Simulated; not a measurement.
Geometry relaxation, with input and output: MoS2 (part 1 of 2)

System: MoS2 (slab, 6 atoms in the cell).
Method: DFT PBE+D3(BJ), scalar-relativistic, plane waves, PAW, PAW set soft_1, no spin polarisation.

The structure derives from an entry of the Crystallography Open Database. The input holds or restrains some coordinates. Forces given for the steps count only the free coordinates.

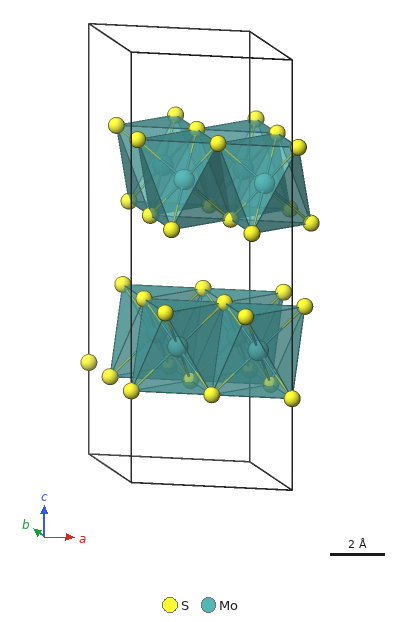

*The starting structure (polyhedral view of the 2 × 2 repeat of the cell, with the vacuum cut short, seen slightly off an axis; polyhedra are completed across the faces of the cell). An atom can appear more than once, as a periodic image.*

Input file
```yaml
crystal:
  lattice:
    - [3.134659261, 0.0, 0.0]
    - [-1.5673296305, 2.7146945522, 0.0]
    - [0.0, 0.0, 23.9375766573]
  atoms:
    - { symbol: S, position: [0.0, 0.0, 0.1879889541] }
    - { symbol: Mo, position: [0.6666666667, 0.3333333333, 0.2551497121] }
    - { symbol: S, position: [0.3333333333, 0.6666666667, 0.3220938512] }
    - { symbol: S, position: [0.5, 1.0, 0.4485345093] }
    - { symbol: Mo, position: [-0.1666666667, 0.6666666667, 0.5154807022] }
    - { symbol: S, position: [0.1666666667, 0.3333333333, 0.582640098] }
basis:
  ecutwfc: 420
kpoints:
  mp_grid: { grid: [12, 12, 1] }
hamiltonian:
  xc: pbe
  pseudopotentials: { kind: paw, paw: { folder: soft_1 } }
  dispersion: d3bj
scf:
  occupations: { method: gaussian, width: 0.1 }
output:
  forces: true
  eigenvalues: true
  write_density: true
  write_potential: true
  elf: true
  volumetric_format: npy
relax:
  adjacent_minimum: "off"
  f_tol: 0.003
  max_steps: 20
  constraints: [{ site: 0 }, { sites: [1, 2, 3, 4, 5], fix: xy }]
efield:
  axis: 3
  dipole_correction: true
  ramp_width: 0.04
```

Hardware: 2 threads of Intel Xeon (Granite Rapids), 32 GiB of memory available, shared host.

Run as:
```bash
dft run input.yaml --threads 2 --pin off --max-ram 6144MiB --backend cpu --events-out ev --progress --plain --runs-dir out
```

Output
```
Engine: dft, x86_64-unknown-linux-gnu
Pseudopotentials: kind: paw
Pseudopotential: S, paw, valence charge 6, recommended cutoff 420 eV (normal), [file]
Pseudopotential: Mo, paw, valence charge 14, recommended cutoff 420 eV (normal), [file]
Functional definition: PBE
  parameter kappa = 0.804
  parameter beta = 0.06672455060314922
  exchange = pbe_x(kappa = kappa, mu = beta*pi^2/3)
  correlation = pbe_c(beta = beta)
Crystal: 6 atoms, lattice volume = 203.700 Å³
Basis set: ecut = 420 eV, 3957 PW (Γ), exchange–correlation on 48×48×324 points (8 copies of the dense FFT grid, shifted against one another)
Bands: 32, of which v1, the nominal top of the filled ones, is band 26 counted from 1 (25 counted from 0)
Symmetry: 2 space group operations
Space group: Cm (ITA 8), of the structure as read, at distance tolerance 5.9e-5 Å
k-points: 43 of 144 (time reversal used)
Non-local potential: S, projectors of the file, l = 0: 2, l = 1: 2, l = 2: 1
Non-local potential: Mo, projectors of the file, l = 0: 3, l = 1: 2, l = 2: 2, l = 3: 1
PAW form: soft (Blöchl's): semilocal exchange-correlation on the pseudo side does not see the compensation charge
PAW one-centre angular grid: S, 110 points (default); XC on 64 Gauss nodes
PAW one-centre angular grid: Mo, 590 points (default); XC on 64 Gauss nodes
Initial density: superposition of atomic densities (neutral atoms: chi_scale 0, normalization atom)
Initial wavefunctions: pseudopotential atomic-orbital guess
Functional: x = pbe(κ = 0.804, μ = 0.2195149727645171), c = pbe(β = 0.06672455060314922)
SCF iter   1: F=—  HF=-13529.201880 eV  |F-HF|=—  |Δ(HF+E_count)|=         —  Δρ=6.56e-2  dr2=1.48e1  ethr=3.10e-3  p=0.000 e·Å  D=7.20e-7 V/Å  ΔV_dip=-0.00 eV  dr2_dipole=1.31e-4  V_vac-E_F(+/−)=5.43/5.43 eV  ⟨swp⟩=9.8  Hψ=8258  notcnv=0
efield: sawtooth ramp at fractional position 0.8653 (placed from the atoms, in the widest stretch of the axis that holds none; the zero of the levels goes with the place), width 0.0400; the density the first Hamiltonian is built on has a dipole p = 0.000 e·Å; the dipole correction subtracts the counter field D = 7.20e-7 V/Å, which shifts the + side's vacuum level by -0.00 eV against the − side's; the planar-averaged density in the ramp window peaks in size at 1.2e-6 e/Å³
preconditioner: auto → LDOS  [insulator: Δε(μ)=0.105 eV  Ē_g=8.314 eV  σ=0.100 eV  W_gap=0.52  n_scr=16 (ndim 8)  ℏωp=15.6 eV  f_vac=0.462  D(μ)=2.74/eV (n_scr^D=10)  ε∞_Penn≈4.5  β→1.0]
SCF iter   2: F=—  HF=-13527.100628 eV  |F-HF|=—  |Δ(HF+E_count)|=    2.10e0  Δρ=4.25e-2  dr2=4.42e0  ethr=3.10e-3  p=0.001 e·Å  D=6.78e-4 V/Å  ΔV_dip=-0.02 eV  dr2_dipole=6.63e-4  V_vac-E_F(+/−)=4.78/4.80 eV  ⟨swp⟩=3.7  Hψ=3935  notcnv=0  defer=48
SCF iter   3: F=—  HF=-13526.216704 eV  |F-HF|=—  |Δ(HF+E_count)|=   8.84e-1  Δρ=9.23e-3  dr2=2.55e-1  ethr=3.10e-3  p=-0.000 e·Å  D=-1.69e-4 V/Å  ΔV_dip=0.00 eV  dr2_dipole=2.21e-6  V_vac-E_F(+/−)=5.16/5.16 eV  ⟨swp⟩=3.0  Hψ=3238  notcnv=0  defer=45
SCF iter   4: F=—  HF=-13526.163143 eV  |F-HF|=—  |Δ(HF+E_count)|=   5.36e-2  Δρ=9.37e-4  dr2=9.21e-4  ethr=4.91e-4  p=0.000 e·Å  D=1.66e-5 V/Å  ΔV_dip=-0.00 eV  dr2_dipole=5.49e-6  V_vac-E_F(+/−)=5.13/5.13 eV  ⟨swp⟩=2.8  Hψ=2972  notcnv=0  defer=45
SCF iter   5: F=—  HF=-13526.164267 eV  |F-HF|=—  |Δ(HF+E_count)|=   1.12e-3  Δρ=2.57e-4  dr2=1.26e-4  ethr=1.77e-6  p=0.000 e·Å  D=3.29e-4 V/Å  ΔV_dip=-0.01 eV  dr2_dipole=3.46e-7  V_vac-E_F(+/−)=5.10/5.11 eV  ⟨swp⟩=2.5  Hψ=2660  notcnv=0  defer=45
SCF iter   6: F=—  HF=-13526.164242 eV  |F-HF|=—  |Δ(HF+E_count)|=   2.46e-5  Δρ=7.22e-5  dr2=1.68e-5  ethr=2.43e-7  p=0.000 e·Å  D=1.53e-4 V/Å  ΔV_dip=-0.00 eV  dr2_dipole=9.50e-8  V_vac-E_F(+/−)=5.10/5.11 eV  ⟨swp⟩=3.3  Hψ=3007  notcnv=0  defer=45
SCF iter   7: F=—  HF=-13526.164244 eV  |F-HF|=—  |Δ(HF+E_count)|=   2.17e-6  Δρ=1.81e-5  dr2=8.83e-7  ethr=3.22e-8  p=0.000 e·Å  D=2.16e-4 V/Å  ΔV_dip=-0.01 eV  dr2_dipole=3.15e-10  V_vac-E_F(+/−)=5.10/5.11 eV  ⟨swp⟩=2.1  Hψ=2272  notcnv=0  defer=45
SCF iter   8: F=-13526.164245 eV  HF=-13526.164245 eV  |F-HF|=1.12e-8  |Δ(HF+E_count)|=   2.25e-7  Δρ=6.69e-6  dr2=1.06e-7  ethr=4.33e-10  p=0.000 e·Å  D=2.06e-4 V/Å  ΔV_dip=-0.00 eV  dr2_dipole=7.54e-10  V_vac-E_F(+/−)=5.10/5.11 eV  ⟨swp⟩=19.5  Hψ=14020  notcnv=0
SCF 1 converged in 8 iterations: F = -13526.164245 eV  dr2 = 1.06e-7
  greatest PAW one-centre occupation: 0.999 electrons in one spin orbital (limit 2), on the Mo atom at site 1 (counted from 0), in its partial waves of l = 0
relax step   1: F+E_penalty+E_count = -13526.16424451 eV  Δ(F+E_penalty+E_count) = +0.000e0 eV  max|allowed force component| = 4.859e-2 eV/Å  Δτ_max = 0.0000 Å  (8 SCF iters, dr2 threshold 2.25e-7 eV, accepted)
Initial density: handed on by an earlier stage of this run
Initial wavefunctions: those handed on with the density
iter 1 solved again at ethr=1.79e-4 eV; its pass at ethr=3.10e-3 eV (dr2=9.29e-2 eV) is discarded
SCF iter   1: F=—  HF=-13526.186262 eV  |F-HF|=—  |Δ(HF+E_count)|=         —  Δρ=7.22e-3  dr2=8.96e-2  ethr=1.79e-4  p=0.000 e·Å  D=2.04e-4 V/Å  ΔV_dip=-0.00 eV  dr2_dipole=5.24e-4  V_vac-E_F(+/−)=5.10/5.10 eV  ⟨swp⟩=2.1  Hψ=6039  notcnv=0  defer=46
efield: sawtooth ramp at fractional position 0.8653 (handed on by an earlier solve), width 0.0400; the density the first Hamiltonian is built on has a dipole p = 0.000 e·Å; the dipole correction subtracts the counter field D = 2.04e-4 V/Å, which shifts the + side's vacuum level by -0.00 eV against the − side's; the planar-averaged density in the ramp window peaks in size at 1.2e-6 e/Å³
preconditioner: auto → LDOS  [metal: Δε(μ)=0.027 eV  Ē_g=7.419 eV  σ=0.100 eV  W_gap=0.15  n_scr=16 (ndim 8)  ℏωp=15.6 eV  f_vac=0.463  D(μ)=3.34/eV (n_scr^D=12)  β→1.0]
SCF iter   2: F=—  HF=-13526.177537 eV  |F-HF|=—  |Δ(HF+E_count)|=   8.73e-3  Δρ=3.12e-3  dr2=4.38e-2  ethr=1.72e-4  p=0.000 e·Å  D=4.33e-4 V/Å  ΔV_dip=-0.01 eV  dr2_dipole=2.47e-3  V_vac-E_F(+/−)=5.09/5.10 eV  ⟨swp⟩=2.1  Hψ=2581  notcnv=0  defer=46
SCF iter   3: F=—  HF=-13526.166551 eV  |F-HF|=—  |Δ(HF+E_count)|=   1.10e-2  Δρ=9.45e-4  dr2=2.73e-3  ethr=8.42e-5  p=0.001 e·Å  D=9.19e-4 V/Å  ΔV_dip=-0.02 eV  dr2_dipole=1.26e-4  V_vac-E_F(+/−)=5.08/5.10 eV  ⟨swp⟩=2.0  Hψ=2523  notcnv=0  defer=46
SCF iter   4: F=—  HF=-13526.165667 eV  |F-HF|=—  |Δ(HF+E_count)|=   8.85e-4  Δρ=1.46e-4  dr2=1.73e-4  ethr=5.25e-6  p=0.000 e·Å  D=1.92e-4 V/Å  ΔV_dip=-0.00 eV  dr2_dipole=2.94e-5  V_vac-E_F(+/−)=5.10/5.10 eV  ⟨swp⟩=2.7  Hψ=2611  notcnv=0  defer=46
SCF iter   5: F=—  HF=-13526.165646 eV  |F-HF|=—  |Δ(HF+E_count)|=   2.10e-5  Δρ=4.62e-5  dr2=2.12e-5  ethr=3.32e-7  p=0.000 e·Å  D=2.35e-4 V/Å  ΔV_dip=-0.01 eV  dr2_dipole=4.48e-6  V_vac-E_F(+/−)=5.09/5.10 eV  ⟨swp⟩=2.4  Hψ=2310  notcnv=0  defer=46
SCF iter   6: F=—  HF=-13526.165630 eV  |F-HF|=—  |Δ(HF+E_count)|=   1.54e-5  Δρ=1.04e-5  dr2=3.48e-7  ethr=4.08e-8  p=0.000 e·Å  D=1.22e-4 V/Å  ΔV_dip=-0.00 eV  dr2_dipole=4.30e-8  V_vac-E_F(+/−)=5.10/5.10 eV  ⟨swp⟩=2.4  Hψ=2086  notcnv=0  defer=46
iter 7 did not close the SCF: its close was put off until two iterations running show no level that it waits for move by more than its bar (scf_convergence_deferred on its scf_iter line)
SCF iter   7: F=-13526.165630 eV  HF=-13526.165630 eV  |F-HF|=1.87e-8  |Δ(HF+E_count)|=   2.61e-7  Δρ=2.48e-6  dr2=1.37e-8  ethr=2.84e-10  p=0.000 e·Å  D=9.10e-5 V/Å  ΔV_dip=-0.00 eV  dr2_dipole=1.51e-10  V_vac-E_F(+/−)=5.10/5.10 eV  ⟨swp⟩=18.9  Hψ=13348  notcnv=0
iter 8 did not close the SCF: its close was put off until two iterations running show no level that it waits for move by more than its bar (scf_convergence_deferred on its scf_iter line)
SCF iter   8: F=-13526.165630 eV  HF=-13526.165630 eV  |F-HF|=2.24e-9  |Δ(HF+E_count)|=   2.18e-8  Δρ=6.04e-7  dr2=1.47e-9  ethr=2.64e-11  p=0.000 e·Å  D=8.53e-5 V/Å  ΔV_dip=-0.00 eV  dr2_dipole=1.02e-11  V_vac-E_F(+/−)=5.10/5.10 eV  ⟨swp⟩=8.0  Hψ=10359  notcnv=0
SCF iter   9: F=-13526.165630 eV  HF=-13526.165630 eV  |F-HF|=3.60e-10  |Δ(HF+E_count)|=   2.73e-9  Δρ=1.70e-7  dr2=8.12e-11  ethr=2.83e-12  p=0.000 e·Å  D=8.29e-5 V/Å  ΔV_dip=-0.00 eV  dr2_dipole=1.23e-12  V_vac-E_F(+/−)=5.10/5.10 eV  ⟨swp⟩=7.0  Hψ=9485  notcnv=0
SCF 2 converged in 9 iterations: F = -13526.165630 eV  dr2 = 8.12e-11
relax step   2: F+E_penalty+E_count = -13526.16563049 eV  Δ(F+E_penalty+E_count) = -1.386e-3 eV  max|allowed force component| = 6.686e-2 eV/Å  Δτ_max = 0.1128 Å  (9 SCF iters, dr2 threshold 1.48e-7 eV, accepted)
SCF iter   1: F=—  HF=-13526.168251 eV  |F-HF|=—  |Δ(HF+E_count)|=         —  Δρ=2.12e-3  dr2=7.92e-3  ethr=1.49e-4  p=0.000 e·Å  D=8.28e-5 V/Å  ΔV_dip=-0.00 eV  dr2_dipole=4.98e-4  V_vac-E_F(+/−)=5.10/5.10 eV  ⟨swp⟩=2.4  Hψ=3085  notcnv=0  defer=46
efield: sawtooth ramp at fractional position 0.8653 (handed on by an earlier solve), width 0.0400; the density the first Hamiltonian is built on has a dipole p = 0.000 e·Å; the dipole correction subtracts the counter field D = 8.28e-5 V/Å, which shifts the + side's vacuum level by -0.00 eV against the − side's; the planar-averaged density in the ramp window peaks in size at 1.3e-6 e/Å³
preconditioner: auto → LDOS  [metal: Δε(μ)=0.042 eV  Ē_g=7.406 eV  σ=0.100 eV  W_gap=0.24  n_scr=16 (ndim 8)  ℏωp=15.6 eV  f_vac=0.466  D(μ)=3.32/eV (n_scr^D=12)  β→1.0]
SCF iter   2: F=—  HF=-13526.167102 eV  |F-HF|=—  |Δ(HF+E_count)|=   1.15e-3  Δρ=9.00e-4  dr2=3.74e-3  ethr=1.52e-5  p=0.000 e·Å  D=3.31e-4 V/Å  ΔV_dip=-0.01 eV  dr2_dipole=9.10e-5  V_vac-E_F(+/−)=5.10/5.10 eV  ⟨swp⟩=3.2  Hψ=3087  notcnv=0  defer=46
SCF iter   3: F=—  HF=-13526.166176 eV  |F-HF|=—  |Δ(HF+E_count)|=   9.26e-4  Δρ=2.92e-4  dr2=2.54e-4  ethr=7.19e-6  p=-0.000 e·Å  D=-3.90e-5 V/Å  ΔV_dip=0.00 eV  dr2_dipole=6.25e-6  V_vac-E_F(+/−)=5.10/5.10 eV  ⟨swp⟩=2.0  Hψ=2368  notcnv=0  defer=46
SCF iter   4: F=—  HF=-13526.166122 eV  |F-HF|=—  |Δ(HF+E_count)|=   5.34e-5  Δρ=3.72e-5  dr2=9.25e-6  ethr=4.88e-7  p=0.000 e·Å  D=1.34e-4 V/Å  ΔV_dip=-0.00 eV  dr2_dipole=1.26e-6  V_vac-E_F(+/−)=5.10/5.10 eV  ⟨swp⟩=2.8  Hψ=2659  notcnv=0  defer=46
SCF iter   5: F=—  HF=-13526.166121 eV  |F-HF|=—  |Δ(HF+E_count)|=   1.22e-6  Δρ=1.11e-5  dr2=1.35e-6  ethr=1.78e-8  p=0.000 e·Å  D=1.09e-4 V/Å  ΔV_dip=-0.00 eV  dr2_dipole=2.19e-7  V_vac-E_F(+/−)=5.10/5.10 eV  ⟨swp⟩=2.9  Hψ=2767  notcnv=0  defer=46
SCF iter   6: F=-13526.166121 eV  HF=-13526.166121 eV  |F-HF|=3.50e-9  |Δ(HF+E_count)|=   9.65e-9  Δρ=2.92e-6  dr2=3.26e-8  ethr=5.37e-10  p=0.000 e·Å  D=1.34e-4 V/Å  ΔV_dip=-0.00 eV  dr2_dipole=6.05e-9  V_vac-E_F(+/−)=5.10/5.10 eV  ⟨swp⟩=18.1  Hψ=13261  notcnv=0
SCF 3 converged in 6 iterations: F = -13526.166121 eV  dr2 = 3.26e-8
relax step   3: F+E_penalty+E_count = -13526.16612091 eV  Δ(F+E_penalty+E_count) = -4.904e-4 eV  max|allowed force component| = 1.015e-2 eV/Å  Δτ_max = 0.0339 Å  (6 SCF iters, dr2 threshold 2.79e-7 eV, accepted)
SCF iter   1: F=—  HF=-13526.166119 eV  |F-HF|=—  |Δ(HF+E_count)|=         —  Δρ=1.77e-4  dr2=5.26e-5  ethr=1.04e-6  p=0.000 e·Å  D=1.34e-4 V/Å  ΔV_dip=-0.00 eV  dr2_dipole=1.65e-6  V_vac-E_F(+/−)=5.10/5.10 eV  ⟨swp⟩=2.0  Hψ=2850  notcnv=0
efield: sawtooth ramp at fractional position 0.8653 (handed on by an earlier solve), width 0.0400; the density the first Hamiltonian is built on has a dipole p = 0.000 e·Å; the dipole correction subtracts the counter field D = 1.34e-4 V/Å, which shifts the + side's vacuum level by -0.00 eV against the − side's; the planar-averaged density in the ramp window peaks in size at 1.3e-6 e/Å³
preconditioner: auto → LDOS  [metal: Δε(μ)=0.040 eV  Ē_g=7.404 eV  σ=0.100 eV  W_gap=0.22  n_scr=16 (ndim 8)  ℏωp=15.6 eV  f_vac=0.466  D(μ)=3.32/eV (n_scr^D=12)  β→1.0]
SCF iter   2: F=—  HF=-13526.166137 eV  |F-HF|=—  |Δ(HF+E_count)|=   1.75e-5  Δρ=7.52e-5  dr2=2.58e-5  ethr=1.01e-7  p=0.000 e·Å  D=1.40e-4 V/Å  ΔV_dip=-0.00 eV  dr2_dipole=1.68e-6  V_vac-E_F(+/−)=5.10/5.10 eV  ⟨swp⟩=3.3  Hψ=3176  notcnv=0
SCF iter   3: F=—  HF=-13526.166132 eV  |F-HF|=—  |Δ(HF+E_count)|=   4.56e-6  Δρ=2.32e-5  dr2=1.60e-6  ethr=4.97e-8  p=0.000 e·Å  D=1.71e-4 V/Å  ΔV_dip=-0.00 eV  dr2_dipole=1.33e-7  V_vac-E_F(+/−)=5.10/5.10 eV  ⟨swp⟩=2.0  Hψ=2365  notcnv=0
SCF iter   4: F=—  HF=-13526.166132 eV  |F-HF|=—  |Δ(HF+E_count)|=   5.04e-7  Δρ=3.29e-6  dr2=9.07e-8  ethr=3.08e-9  p=0.000 e·Å  D=1.55e-4 V/Å  ΔV_dip=-0.00 eV  dr2_dipole=2.20e-8  V_vac-E_F(+/−)=5.10/5.10 eV  ⟨swp⟩=2.9  Hψ=2761  notcnv=0
SCF iter   5: F=-13526.166132 eV  HF=-13526.166132 eV  |F-HF|=7.06e-9  |Δ(HF+E_count)|=   2.48e-9  Δρ=1.01e-6  dr2=8.94e-9  ethr=1.73e-11  p=0.000 e·Å  D=1.57e-4 V/Å  ΔV_dip=-0.00 eV  dr2_dipole=2.63e-9  V_vac-E_F(+/−)=5.10/5.10 eV  ⟨swp⟩=12.4  Hψ=11917  notcnv=0
SCF 4 converged in 5 iterations: F = -13526.166132 eV  dr2 = 8.94e-9
relax step   4: F+E_penalty+E_count = -13526.16613171 eV  Δ(F+E_penalty+E_count) = -1.080e-5 eV  max|allowed force component| = 3.973e-3 eV/Å  Δτ_max = 0.0029 Å  (5 SCF iters, accepted)
```
